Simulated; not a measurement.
# ε₂ of MoTe₂ by LDA, PBEsol and PBE

MoTe₂, hexagonal, space group P6₃/mmc (No. 194), with a = 3.518 Å and c = 13.974 Å. The same cell was run with LDA, PBEsol and PBE on 9 × 9 × 2 k-points, from independent transitions between the bands. The plot shows ε₂ for a field along the optic axis.

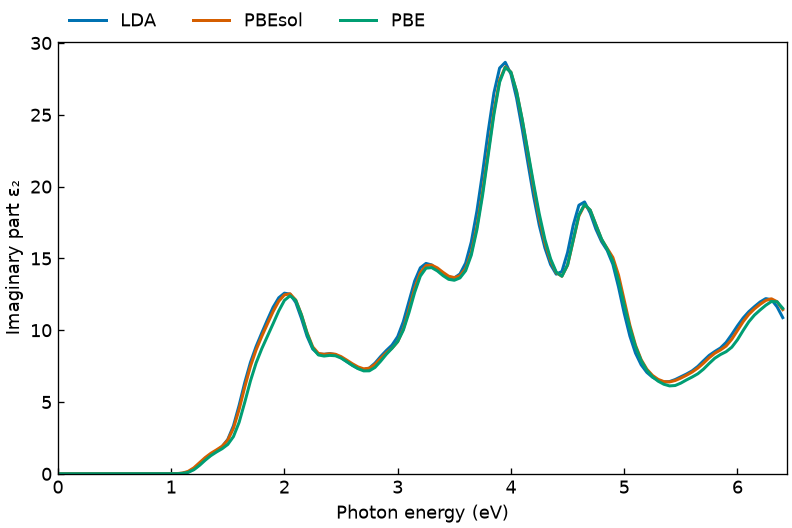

| functional | smallest vertical gap (eV) | ε∞, field along the optic axis |
| --- | --- | --- |
| LDA | 1.03 | 14.55 |
| PBEsol | 1.04 | 14.51 |
| PBE | 1.04 | 14.25 |

The vertical gaps agree to within 0.01 eV. Small bumps can be left over from the k-mesh. Local fields are left out. With LDA the smallest gap of all, 0.82 eV on the mesh, is indirect; the weak absorption that sets in there needs phonons and is missing here. These functionals as a rule give too small a gap, while the missing spin–orbit coupling, sizeable for Te, as a rule widens it.

Unless a measurement is named, the values are calculated.

What the underlying runs cost (SCF and optical response, Te2Mo, 6 atoms, k-mesh 7×7×2, cutoff 420 eV, dense mesh 9×9×2), all on 4 threads of Arm Neoverse V1, shared host:

| level | wall time |
| --- | --- |
| PBE | 3.3 min |
| LDA | 3.3 min |
| PBEsol | 3.2 min |
